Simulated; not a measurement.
# ZrB₂ at 150 K: what is left of the bands

ZrB₂ (space group P6/mmm) as one snapshot of a short molecular-dynamics run at 150 K. Each dot is a state of the changed cell, its area the share of a small-cell state at that wave vector; grey lines are the bands of the unchanged cell, joined by number, so that crossings can look like narrow gaps. Calculated with the PBE functional (a plane-wave cutoff of 420 eV and 6 × 6 × 6 k-points). Zero is the Fermi level.

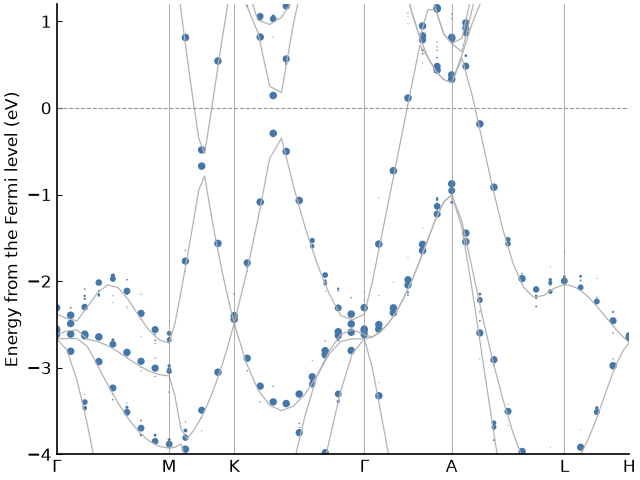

Of the filled weight down to −4.0 eV, 78 % lies in levels that hold at least 0.8 of a state, those at one energy counted together, and 12 % in fragments under 0.5. So most of the filled bands stay intact under thermal motion. One set of positions of 24 atoms is shown; an average over many would turn the separate levels into smooth, broadened bands. Spin–orbit coupling is left out.

Wall times of the underlying runs (PBE, ZrB2, cutoff 420 eV), all on 2 threads of Arm Neoverse N1, shared host:

| run | atoms | k-mesh | dense mesh | wall time |
| --- | --- | --- | --- | --- |
| SCF, states at listed k-points and DOS | 24 | 6×6×6 | – | 8.4 min |
| SCF, bands and DOS | 3 | 18×18×12 | 24×24×16 | 16 s |
